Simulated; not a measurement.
# W2N3: normal modes, part 2 of 4

The task, for W2N3: relax the cell and compute the harmonic modes.

DFT PBEsol, scalar-relativistic, plane waves, PAW.

## Step 3: Rough relaxation on the coarse mesh

The input, input.yaml:

```yaml
crystal:
  lattice:
    - [2.9193980729, 0.0, 0.0]
    - [-1.4596990364, 2.5282728948, 0.0]
    - [0.0, 0.0, 15.835401]
  atoms:
    - { symbol: W, position: [0.66666667, 0.33333333, 0.157163] }
    - { symbol: W, position: [0.33333333, 0.66666667, 0.842837] }
    - { symbol: W, position: [0.33333333, 0.66666667, 0.657163] }
    - { symbol: W, position: [0.66666667, 0.33333333, 0.342837] }
    - { symbol: "N", position: [0.66666667, 0.33333333, 0.913525] }
    - { symbol: "N", position: [0.33333333, 0.66666667, 0.086475] }
    - { symbol: "N", position: [0.33333333, 0.66666667, 0.413525] }
    - { symbol: "N", position: [0.66666667, 0.33333333, 0.586475] }
    - { symbol: "N", position: [0.66666667, 0.33333333, 0.75] }
    - { symbol: "N", position: [0.33333333, 0.66666667, 0.25] }
basis:
  ecutwfc: 420
kpoints:
  mp_grid: { grid: [6, 6, 2] }
hamiltonian:
  xc: pbesol
scf:
  occupations: { method: gaussian, width: 0.1 }
output:
  forces: true
  stress: true
  eigenvalues: true
relax:
  adjacent_minimum: "off"
  f_tol: 0.05
  max_steps: 80
  cell: { stress_tol: 0.5 }
```

Run with:

```bash
> dft run input.yaml --threads 2 --pin off --max-ram 5120MiB --backend cpu --events-out ev --progress --plain --runs-dir out
```

Output:

```text
Warning: RAYON_NUM_THREADS=2 ignored (pool sized by the plan → 2); use --threads N
Engine: dft, x86_64-unknown-linux-gnu
Pseudopotentials: kind: paw
Pseudopotential: W, paw, valence charge 14, recommended cutoff 420 eV (normal), W.paw
Pseudopotential: N, paw, valence charge 5, recommended cutoff 420 eV (normal), N.paw
Functional definition: PBEsol
  exchange = pbesol_x
  correlation = pbesol_c
Crystal: 10 atoms, lattice volume = 116.882 Å³
Basis set: ecut = 420 eV, 2261 PW (Γ), exchange–correlation on 40×40×216 points (8 copies of the dense FFT grid, shifted against one another)
Bands: 53, of which v1, the nominal top of the filled ones, is band 43 counted from 1 (42 counted from 0)
Symmetry: 24 space group operations
Space group: P63/mmc (ITA 194), of the structure as read, at distance tolerance 4.9e-5 Å
k-points: 14 of 72
Non-local potential: W, projectors of the file, l = 0: 3, l = 1: 2, l = 2: 2, l = 3: 1
Non-local potential: N, projectors of the file, l = 0: 2, l = 1: 2, l = 2: 1
PAW form: soft (Blöchl's): semilocal exchange-correlation on the pseudo side does not see the compensation charge
PAW frozen core: W, regenerated for the run's functional, and the local potential with it (the file was generated under x = pbe(κ = 0.804, μ = 0.2195149727645171), c = pbe(β = 0.06672455060314922))
PAW frozen core: N, regenerated for the run's functional, and the local potential with it (the file was generated under x = pbe(κ = 0.804, μ = 0.2195149727645171), c = pbe(β = 0.06672455060314922))
PAW one-centre angular grid: W, 590 points (default); XC on 64 Gauss nodes
PAW one-centre angular grid: N, 110 points (default); XC on 64 Gauss nodes
Initial density: superposition of atomic densities (neutral atoms: chi_scale 0, normalization atom), corrected by the library's trained network
Initial wavefunctions: pseudopotential atomic-orbital guess
Functional: x = pbesol(κ = 0.804, μ = 0.12345679012345678), c = pbesol(β = 0.046)
SCF iter   1: F=—  HF=-43299.613195 eV  |F-HF|=—  |Δ(HF+E_count)|=         —  Δρ=1.62e-2  dr2=3.01e-1  ethr=1.77e-3  ⟨swp⟩=7.1  Hψ=3173  notcnv=0
preconditioner: auto → LDOS  [insulator: Δε(μ)=0.149 eV  Ē_g=9.110 eV  σ=0.100 eV  W_gap=0.58  n_scr=30 (ndim 8)  ℏωp=25.2 eV  f_vac=0.066  D(μ)=1.40/eV (n_scr^D=6)  ε∞_Penn≈8.7  β→1.0]
SCF iter   2: F=—  HF=-43299.732805 eV  |F-HF|=—  |Δ(HF+E_count)|=   1.20e-1  Δρ=2.31e-2  dr2=9.08e-1  ethr=3.50e-4  ⟨swp⟩=3.5  Hψ=1633  notcnv=0  defer=22  recentre
SCF iter   3: F=—  HF=-43299.553132 eV  |F-HF|=—  |Δ(HF+E_count)|=   1.80e-1  Δρ=4.96e-3  dr2=3.18e-2  ethr=3.50e-4  ⟨swp⟩=3.0  Hψ=1286  notcnv=0  defer=22
SCF iter   4: F=—  HF=-43299.548155 eV  |F-HF|=—  |Δ(HF+E_count)|=   4.98e-3  Δρ=6.85e-4  dr2=2.59e-4  ethr=3.70e-5  ⟨swp⟩=2.0  Hψ=1179  notcnv=0  defer=18
SCF iter   5: F=—  HF=-43299.548231 eV  |F-HF|=—  |Δ(HF+E_count)|=   7.64e-5  Δρ=1.20e-4  dr2=1.05e-5  ethr=3.01e-7  ⟨swp⟩=2.1  Hψ=1088  notcnv=0  defer=18
SCF iter   6: F=—  HF=-43299.548168 eV  |F-HF|=—  |Δ(HF+E_count)|=   6.25e-5  Δρ=2.65e-5  dr2=3.47e-7  ethr=1.22e-8  ⟨swp⟩=2.0  Hψ=1191  notcnv=0  defer=18
SCF iter   7: F=-43299.548169 eV  HF=-43299.548169 eV  |F-HF|=7.23e-9  |Δ(HF+E_count)|=   3.29e-7  Δρ=7.39e-6  dr2=3.34e-8  ethr=1.16e-10  ⟨swp⟩=14.1  Hψ=3925  notcnv=0
SCF 1 converged in 7 iterations: F = -43299.548169 eV  dr2 = 3.34e-8
relax step   1: F+E_penalty+E_count = -43299.54816874 eV  Δ(F+E_penalty+E_count) = +0.000e0 eV  max|allowed force component| = 7.078e-1 eV/Å  Δτ_max = 0.0000 Å  P = -10.481 GPa  Ω = 116.882 Å³  (7 SCF iters, dr2 threshold 1.00e-7 eV, accepted)
Crystal: 10 atoms, lattice volume = 112.630 Å³
Basis set: ecut = 420 eV, 2201 PW (Γ), exchange–correlation on 40×40×216 points (8 copies of the dense FFT grid, shifted against one another)
Initial density: handed on by an earlier stage of this run
Initial wavefunctions: those handed on with the density
iter 1 solved again at ethr=1.67e-4 eV; its pass at ethr=3.10e-3 eV (dr2=1.43e-1 eV) is discarded
SCF iter   1: F=—  HF=-43299.650736 eV  |F-HF|=—  |Δ(HF+E_count)|=         —  Δρ=8.82e-3  dr2=1.46e-1  ethr=1.67e-4  ⟨swp⟩=1.4  Hψ=4191  notcnv=0
preconditioner: auto → LDOS  [metal: Δε(μ)=0.113 eV  Ē_g=9.550 eV  σ=0.100 eV  W_gap=0.47  n_scr=30 (ndim 8)  ℏωp=25.7 eV  f_vac=0.081  D(μ)=1.58/eV (n_scr^D=8)  β→1.0]
SCF iter   2: F=—  HF=-43299.657212 eV  |F-HF|=—  |Δ(HF+E_count)|=   6.48e-3  Δρ=9.56e-3  dr2=2.17e-1  ethr=1.67e-4  ⟨swp⟩=3.4  Hψ=1567  notcnv=0
SCF iter   3: F=—  HF=-43299.623406 eV  |F-HF|=—  |Δ(HF+E_count)|=   3.38e-2  Δρ=2.67e-3  dr2=1.41e-2  ethr=1.67e-4  ⟨swp⟩=2.0  Hψ=1254  notcnv=0  defer=41
SCF iter   4: F=—  HF=-43299.621045 eV  |F-HF|=—  |Δ(HF+E_count)|=   2.36e-3  Δρ=4.61e-4  dr2=1.73e-4  ethr=1.64e-5  ⟨swp⟩=2.0  Hψ=1032  notcnv=0  defer=41
SCF iter   5: F=—  HF=-43299.621063 eV  |F-HF|=—  |Δ(HF+E_count)|=   1.80e-5  Δρ=1.18e-4  dr2=1.17e-5  ethr=2.02e-7  ⟨swp⟩=2.7  Hψ=1374  notcnv=0  defer=41
SCF iter   6: F=—  HF=-43299.621062 eV  |F-HF|=—  |Δ(HF+E_count)|=   1.21e-6  Δρ=3.20e-5  dr2=1.01e-6  ethr=1.36e-8  ⟨swp⟩=2.0  Hψ=1068  notcnv=0  defer=41
SCF iter   7: F=-43299.621062 eV  HF=-43299.621062 eV  |F-HF|=7.71e-8  |Δ(HF+E_count)|=   1.05e-7  Δρ=8.59e-6  dr2=1.06e-7  ethr=1.16e-9  ⟨swp⟩=12.4  Hψ=3722  notcnv=0
SCF 2 converged in 7 iterations: F = -43299.621062 eV  dr2 = 1.06e-7
relax step   2: F+E_penalty+E_count = -43299.62106168 eV  Δ(F+E_penalty+E_count) = -7.289e-2 eV  max|allowed force component| = 1.445e-1 eV/Å  Δτ_max = 0.0309 Å  P = +5.490 GPa  Ω = 112.630 Å³  energy of the carried Pulay correction = +1.389e-2 eV  (7 SCF iters, dr2 threshold 1.00e-6 eV, accepted)
Crystal: 10 atoms, lattice volume = 115.236 Å³
Basis set: ecut = 420 eV, 2237 PW (Γ), exchange–correlation on 40×40×216 points (8 copies of the dense FFT grid, shifted against one another)
iter 1 solved again at ethr=1.86e-5 eV; its pass at ethr=3.10e-3 eV (dr2=1.60e-2 eV) is discarded
SCF iter   1: F=—  HF=-43299.694360 eV  |F-HF|=—  |Δ(HF+E_count)|=         —  Δρ=3.40e-3  dr2=2.10e-2  ethr=1.86e-5  ⟨swp⟩=2.9  Hψ=3929  notcnv=0
eigensolver tolerance schedule calibrated: the retry pair's looser diagonalisation under-reported the residual by θ = 0.24 (0.11/decade); ethr = c·dr2/N_el runs at the constant in force after the calibration composes with the one it found (an armed cap, an earlier calibration), c = 8.6e-2
preconditioner: auto → LDOS  [metal: Δε(μ)=0.118 eV  Ē_g=9.428 eV  σ=0.100 eV  W_gap=0.49  n_scr=30 (ndim 8)  ℏωp=25.4 eV  f_vac=0.090  D(μ)=1.58/eV (n_scr^D=8)  β→1.0]
SCF iter   2: F=—  HF=-43299.694969 eV  |F-HF|=—  |Δ(HF+E_count)|=   6.09e-4  Δρ=3.32e-3  dr2=2.78e-2  ethr=1.86e-5  ⟨swp⟩=3.4  Hψ=1406  notcnv=0
SCF iter   3: F=—  HF=-43299.691251 eV  |F-HF|=—  |Δ(HF+E_count)|=   3.72e-3  Δρ=1.05e-3  dr2=2.38e-3  ethr=1.86e-5  ⟨swp⟩=2.0  Hψ=1112  notcnv=0
SCF iter   4: F=—  HF=-43299.690860 eV  |F-HF|=—  |Δ(HF+E_count)|=   3.91e-4  Δρ=1.74e-4  dr2=3.46e-5  ethr=2.37e-6  ⟨swp⟩=2.0  Hψ=1082  notcnv=0
SCF iter   5: F=—  HF=-43299.690877 eV  |F-HF|=—  |Δ(HF+E_count)|=   1.72e-5  Δρ=5.32e-5  dr2=2.68e-6  ethr=3.44e-8  ⟨swp⟩=2.0  Hψ=1076  notcnv=0
SCF iter   6: F=-43299.690877 eV  HF=-43299.690877 eV  |F-HF|=9.51e-8  |Δ(HF+E_count)|=   1.16e-7  Δρ=1.55e-5  dr2=2.43e-7  ethr=9.94e-10  ⟨swp⟩=10.1  Hψ=3581  notcnv=0
SCF 3 converged in 6 iterations: F = -43299.690877 eV  dr2 = 2.43e-7
relax step   3: F+E_penalty+E_count = -43299.69087709 eV  Δ(F+E_penalty+E_count) = -6.982e-2 eV  max|allowed force component| = 2.024e-1 eV/Å  Δτ_max = 0.0211 Å  P = -0.267 GPa  Ω = 115.236 Å³  energy of the carried Pulay correction = +5.312e-3 eV  (6 SCF iters, dr2 threshold 1.00e-6 eV, accepted)
Crystal: 10 atoms, lattice volume = 114.968 Å³
iter 1 solved again at ethr=2.83e-6 eV; its pass at ethr=3.10e-3 eV (dr2=2.44e-3 eV) is discarded
SCF iter   1: F=—  HF=-43299.694120 eV  |F-HF|=—  |Δ(HF+E_count)|=         —  Δρ=1.36e-3  dr2=1.88e-3  ethr=2.83e-6  ⟨swp⟩=2.1  Hψ=3063  notcnv=0
preconditioner: auto → LDOS  [metal: Δε(μ)=0.120 eV  Ē_g=9.423 eV  σ=0.100 eV  W_gap=0.49  n_scr=30 (ndim 8)  ℏωp=25.4 eV  f_vac=0.085  D(μ)=1.51/eV (n_scr^D=6)  β→1.0]
SCF iter   2: F=—  HF=-43299.694224 eV  |F-HF|=—  |Δ(HF+E_count)|=   1.04e-4  Δρ=9.03e-4  dr2=2.59e-3  ethr=2.19e-6  ⟨swp⟩=2.1  Hψ=1087  notcnv=0
SCF iter   3: F=—  HF=-43299.693924 eV  |F-HF|=—  |Δ(HF+E_count)|=   3.00e-4  Δρ=2.51e-4  dr2=1.66e-4  ethr=2.19e-6  ⟨swp⟩=2.0  Hψ=981  notcnv=0
SCF iter   4: F=—  HF=-43299.693927 eV  |F-HF|=—  |Δ(HF+E_count)|=   3.65e-6  Δρ=9.37e-5  dr2=1.22e-5  ethr=1.94e-7  ⟨swp⟩=2.0  Hψ=1020  notcnv=0
SCF iter   5: F=-43299.693925 eV  HF=-43299.693925 eV  |F-HF|=3.95e-8  |Δ(HF+E_count)|=   2.38e-6  Δρ=1.44e-5  dr2=1.50e-7  ethr=1.16e-9  ⟨swp⟩=6.6  Hψ=3861  notcnv=0
SCF 4 converged in 5 iterations: F = -43299.693925 eV  dr2 = 1.50e-7
relax step   4: F+E_penalty+E_count = -43299.69392495 eV  Δ(F+E_penalty+E_count) = -3.048e-3 eV  max|allowed force component| = 6.177e-2 eV/Å  Δτ_max = 0.0069 Å  P = -0.223 GPa  Ω = 114.968 Å³  energy of the carried Pulay correction = +6.186e-3 eV  (5 SCF iters, dr2 threshold 1.00e-6 eV, accepted)
Crystal: 10 atoms, lattice volume = 115.012 Å³
iter 1 solved again at ethr=3.43e-7 eV; its pass at ethr=3.10e-3 eV (dr2=2.95e-4 eV) is discarded
SCF iter   1: F=—  HF=-43299.694108 eV  |F-HF|=—  |Δ(HF+E_count)|=         —  Δρ=4.38e-4  dr2=2.44e-4  ethr=3.43e-7  ⟨swp⟩=2.1  Hψ=3019  notcnv=0
preconditioner: auto → LDOS  [metal: Δε(μ)=0.119 eV  Ē_g=9.424 eV  σ=0.100 eV  W_gap=0.49  n_scr=30 (ndim 8)  ℏωp=25.4 eV  f_vac=0.086  D(μ)=1.52/eV (n_scr^D=6)  β→1.0]
SCF iter   2: F=—  HF=-43299.694127 eV  |F-HF|=—  |Δ(HF+E_count)|=   1.94e-5  Δρ=4.40e-4  dr2=3.93e-4  ethr=2.84e-7  ⟨swp⟩=3.1  Hψ=1330  notcnv=0
SCF iter   3: F=—  HF=-43299.694067 eV  |F-HF|=—  |Δ(HF+E_count)|=   6.07e-5  Δρ=4.43e-5  dr2=7.13e-6  ethr=2.84e-7  ⟨swp⟩=2.0  Hψ=1081  notcnv=0
SCF iter   4: F=—  HF=-43299.694066 eV  |F-HF|=—  |Δ(HF+E_count)|=   7.79e-7  Δρ=1.81e-5  dr2=3.37e-7  ethr=8.29e-9  ⟨swp⟩=2.1  Hψ=1054  notcnv=0
SCF iter   5: F=-43299.694066 eV  HF=-43299.694066 eV  |F-HF|=1.81e-8  |Δ(HF+E_count)|=   2.43e-8  Δρ=6.22e-6  dr2=3.31e-8  ethr=2.77e-10  ⟨swp⟩=7.7  Hψ=3151  notcnv=0
SCF 5 converged in 5 iterations: F = -43299.694066 eV  dr2 = 3.31e-8
relax step   5: F+E_penalty+E_count = -43299.69406598 eV  Δ(F+E_penalty+E_count) = -1.410e-4 eV  max|allowed force component| = 6.899e-4 eV/Å  Δτ_max = 0.0027 Å  P = -0.001 GPa  Ω = 115.012 Å³  energy of the carried Pulay correction = +6.043e-3 eV  (5 SCF iters, dr2 threshold 2.38e-7 eV, accepted)
Initial wavefunctions: pseudopotential atomic-orbital guess (no wavefunctions were taken with the density)
iter 1 solved again at ethr=1.45e-7 eV; its pass at ethr=3.10e-3 eV (dr2=1.25e-4 eV) is discarded
SCF iter   1: F=—  HF=-43299.688991 eV  |F-HF|=—  |Δ(HF+E_count)|=         —  Δρ=1.27e-4  dr2=2.48e-6  ethr=1.45e-7  ⟨swp⟩=4.7  Hψ=5401  notcnv=0
preconditioner: auto → LDOS  [metal: Δε(μ)=0.119 eV  Ē_g=9.423 eV  σ=0.100 eV  W_gap=0.49  n_scr=30 (ndim 8)  ℏωp=25.4 eV  f_vac=0.086  D(μ)=1.52/eV (n_scr^D=6)  β→1.0]
SCF iter   2: F=—  HF=-43299.689017 eV  |F-HF|=—  |Δ(HF+E_count)|=   2.54e-5  Δρ=4.36e-5  dr2=2.18e-6  ethr=2.88e-9  ⟨swp⟩=3.1  Hψ=1530  notcnv=0
SCF iter   3: F=—  HF=-43299.689016 eV  |F-HF|=—  |Δ(HF+E_count)|=   2.95e-7  Δρ=2.55e-5  dr2=8.78e-7  ethr=2.54e-9  ⟨swp⟩=2.0  Hψ=1114  notcnv=0
SCF iter   4: F=—  HF=-43299.689016 eV  |F-HF|=—  |Δ(HF+E_count)|=   1.59e-7  Δρ=7.99e-6  dr2=9.56e-8  ethr=1.02e-9  ⟨swp⟩=2.1  Hψ=1065  notcnv=0
SCF iter   5: F=-43299.689016 eV  HF=-43299.689016 eV  |F-HF|=2.21e-9  |Δ(HF+E_count)|=   1.58e-8  Δρ=1.64e-6  dr2=2.81e-9  ethr=1.16e-11  ⟨swp⟩=7.9  Hψ=3701  notcnv=0
SCF 6 converged in 5 iterations: F = -43299.689016 eV  dr2 = 2.81e-9
relax step   6: F+E_penalty+E_count = -43299.68901631 eV  Δ(F+E_penalty+E_count) = +5.050e-3 eV  max|allowed force component| = 1.235e-3 eV/Å  Δτ_max = 0.0000 Å  P = -0.061 GPa  Ω = 115.012 Å³  stress off target by 1.01e-1 GPa  SCF on the basis re-selected at this cell (its energy is not comparable with the rows above)  (5 SCF iters)
basis re-selected at this cell: Δ(F+E_penalty+E_count) = +5.050e-3 eV, ΔP = -0.060 GPa vs the last step (what re-selecting the basis moved, of the pressure what is left beyond the Pulay correction that the steps carried, after the strain that the cell walked since its last selection, with what the two solves' SCF thresholds leave and, on support functions, any second-order correction that the steps lacked; it is no measure of the basis error at this ecutwfc). This SCF's stress stands 1.01e-1 GPa from its target on what of the cell is left free (relax.cell.stress_tol is 5.00e-1 GPa) and its largest allowed force component is 1.24e-3 eV/Å (relax.f_tol is 5.00e-2 eV/Å): within both
SCF converged after 5 iterations
Free energy (F): -43299.689016 eV
Harris-Foulkes:  -43299.689016 eV  (|F-HF|=2.21e-9)
Internal energy: -43299.681435 eV  (E = F + TS)
E sigma→0 (E₀):  -43299.685226 eV
Entropy (-TS):   -0.007581 eV (-0.758 meV/atom)
Fermi energy:    14.961513 eV
--- Per-component energies (eV) ---
  E_band       = -614.758151
  E_kinetic    = 2583.066020
  E_local      = -6610.447069  (includes V_loc(G=0)·N_el)
  E_nonlocal   = 283.396857
  E_hartree    = 2579.514244
  E_xc         = -1417.756519
  E_vxc        = -1409.893840  (∫ρ·V_xc dr)
  E_paw        = -34475.925735  (= ΣΔE_a)
  E_vpaw       = -619.908509  (= ΣTr[D̂ρ^β])
  E_aug_tail   = 0.000220  (compensation charges beyond the density's cutoff)
  E_ewald      = -6242.585215
  E_core_change = 1.055762  (= ΣΔE_core)
  E_smearing   = -0.007581  (= −TS)
  E_closure    = 0.000000  (closes the sum)
  Σ components = -43299.689016   (vs F -43299.689016, Δ=0.00e0)
--- Forces (eV/Å), atoms counted from 1 ---
  atom   1  W      0.00000000     0.00000000     0.00038932
  atom   2  W     -0.00000000    -0.00000000    -0.00038932
  atom   3  W     -0.00000000    -0.00000000     0.00038932
  atom   4  W      0.00000000     0.00000000    -0.00038932
  atom   5  N     -0.00000000    -0.00000000    -0.00123513
  atom   6  N      0.00000000     0.00000000     0.00123513
  atom   7  N      0.00000000     0.00000000    -0.00123513
  atom   8  N     -0.00000000    -0.00000000     0.00123513
  atom   9  N     -0.00000000    -0.00000000     0.00000000
  atom  10  N      0.00000000     0.00000000     0.00000000
  max |Σ_I F_I| component: 2.22e-16 eV/Å
--- Stress (GPa, compression-positive) ---
       -0.101224      -0.000000       0.000000
       -0.000000      -0.101224       0.000000
        0.000000       0.000000       0.019049
  P = ⅓ Tr σ = -0.0611 GPa (-0.611 kbar)
--- Band table (eV; the first three rows and the last of 14) ---
  k-point 0: bands = ["-59.8899", "-59.8899", "-59.8746", "-59.8746", "-24.4619", "-24.4615", "-24.1470", "-24.1467", "-23.7756", "-23.7756", "-23.7756", "-23.7756", "-23.7498", "-23.7498", "-23.7497", "-23.7497", "-2.8737", "-2.8517", "-0.6542", "-0.5233", "0.6613", "0.8120", "6.9607", "7.3476", "8.5551", "9.1355", "9.7988", "9.7988", "9.8018", "9.8018", "10.5386", "10.5386", "10.5506", "10.5506", "11.3817", "11.3817", "11.3953", "11.3953", "12.2090", "12.7973", "15.3660", "15.3693", "15.3693", "15.3872", "15.3872", "16.3853", "16.9381", "17.7055", "17.8857", "17.8857", "17.8887", "17.8887", "18.2745"]
  k-point 1: bands = ["-59.8899", "-59.8899", "-59.8746", "-59.8746", "-24.4617", "-24.4617", "-24.1469", "-24.1469", "-23.7756", "-23.7756", "-23.7756", "-23.7756", "-23.7497", "-23.7497", "-23.7497", "-23.7497", "-2.8628", "-2.8628", "-0.5919", "-0.5919", "0.7397", "0.7397", "7.1278", "7.1278", "8.8633", "8.8633", "9.8003", "9.8003", "9.8003", "9.8003", "10.5445", "10.5445", "10.5445", "10.5445", "11.3884", "11.3884", "11.3884", "11.3884", "12.4925", "12.4925", "15.3782", "15.3782", "15.3782", "15.3782", "15.7924", "15.7924", "17.4116", "17.4116", "17.8872", "17.8872", "17.8872", "17.8872", "18.3309"]
  k-point 2: bands = ["-59.8730", "-59.8730", "-59.8579", "-59.8579", "-24.4136", "-24.4134", "-24.1127", "-24.1125", "-24.0216", "-24.0216", "-23.9833", "-23.9833", "-23.8295", "-23.8295", "-23.8022", "-23.8022", "-2.3616", "-2.3446", "-0.2526", "-0.1250", "0.5867", "0.7204", "7.2633", "7.5037", "8.5184", "8.6484", "9.4571", "9.7601", "9.8414", "9.8818", "10.2584", "10.2591", "10.7263", "10.8611", "10.9007", "10.9257", "10.9260", "10.9507", "11.8720", "12.3805", "15.1572", "15.3108", "15.3246", "15.4020", "15.4616", "15.4965", "17.4678", "17.5826", "17.6929", "17.7039", "18.2982", "18.3171", "18.8270"]
  k-point 13: bands = ["-59.8137", "-59.8137", "-59.7992", "-59.7992", "-24.4875", "-24.4875", "-24.4396", "-24.4396", "-24.3713", "-24.3713", "-24.3310", "-24.3310", "-24.2409", "-24.2409", "-23.9689", "-23.9689", "-0.7726", "-0.7726", "0.8310", "0.8310", "0.8437", "0.8437", "6.7014", "6.7014", "7.8768", "7.8768", "8.0111", "8.0111", "9.1679", "9.1679", "10.0385", "10.0385", "11.3670", "11.3670", "12.2431", "12.2431", "12.3668", "12.3668", "13.1047", "13.1047", "13.1496", "13.1496", "14.2827", "14.2827", "16.0043", "16.0043", "17.2014", "17.2014", "17.9111", "17.9111", "18.9635", "18.9635", "20.5367"]
--- Relaxed structure (5 steps of the walk, 5 accepted, 1 SCFs on fresh bases) ---
  F+E_penalty+E_count = -43299.68901631 eV   max|allowed force component| = 1.235e-3 eV/Å   (the final SCF, on the basis selected at the relaxed cell)
  cell:  # Å, volume = 115.0120 Å³
    - [2.8834794417456515, -2.8512433282700415e-11, 0.0]
    - [-1.4417397208481337, 2.4971664478561624, 0.0]
    - [0.0, 0.0, 15.972722572961326]
  atoms:
    - { symbol: W, position: [0.6666666666666667, 0.33333333333333326, 0.15884257880677927] }
    - { symbol: W, position: [0.33333333333333326, 0.6666666666666666, 0.8411574211932207] }
    - { symbol: W, position: [0.33333333333333326, 0.6666666666666666, 0.6588425788067793] }
    - { symbol: W, position: [0.6666666666666667, 0.33333333333333326, 0.3411574211932207] }
    - { symbol: N, position: [0.6666666666666667, 0.33333333333333326, 0.9105110349452605] }
    - { symbol: N, position: [0.33333333333333326, 0.6666666666666666, 0.08948896505473956] }
    - { symbol: N, position: [0.33333333333333326, 0.6666666666666666, 0.4105110349452604] }
    - { symbol: N, position: [0.6666666666666667, 0.33333333333333326, 0.5894889650547395] }
    - { symbol: N, position: [0.6666666666666667, 0.33333333333333326, 0.75] }
    - { symbol: N, position: [0.33333333333333326, 0.6666666666666666, 0.25] }
```

It took 21 s on 2 threads of Intel Xeon Platinum 8488C (Sapphire Rapids), shared host; peak memory 0.47 GiB.

The steps of the relaxation:

```
step  E - E(step 1) (eV/cell)  largest force component (eV/Å)  pressure (GPa)  volume (Å³)
   1                   0.0000                          0.7078          -10.48       116.88
   2                  -0.0729                          0.1445            5.49       112.63
   3                  -0.1427                          0.2024           -0.27       115.24
   4                  -0.1458                          0.0618           -0.22       114.97
   5                  -0.1459                          0.0007            0.00       115.01
   6                  -0.1408                          0.0012           -0.06       115.01
```

Step 1 is the start. Step 6 repeats the geometry before it on a plane-wave basis chosen anew for that cell, so its energy need not be comparable with the rows above.

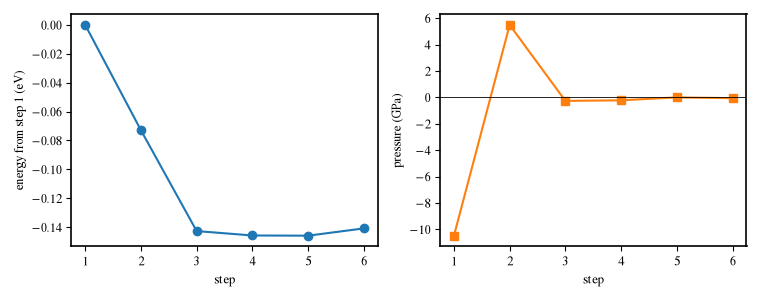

Energy and pressure along the relaxation.

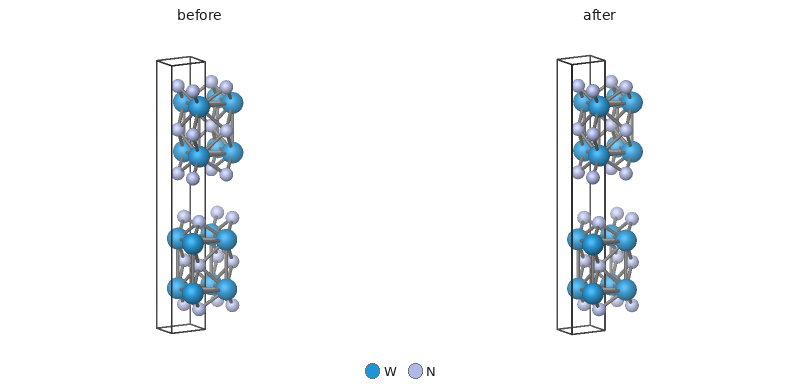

The structure before (left) and after (right) the relaxation, drawn at the same scale.

|  | before | after | change |
| --- | --- | --- | --- |
| a (Å) | 2.919 | 2.883 | -1.2 % |
| b (Å) | 2.919 | 2.883 | -1.2 % |
| c (Å) | 15.835 | 15.973 | +0.9 % |
| volume (Å³/atom) | 11.69 | 11.50 | -1.6 % |
| shortest distance (Å) | 2.023 | 2.000 | -1.2 % |
| space group (0.01 Å) | P6_3/mmc | P6_3/mmc | same |

Forces and stress were held to the start's 24 operations: a distortion of lower symmetry was not tested.

[end of part 2 of 4]
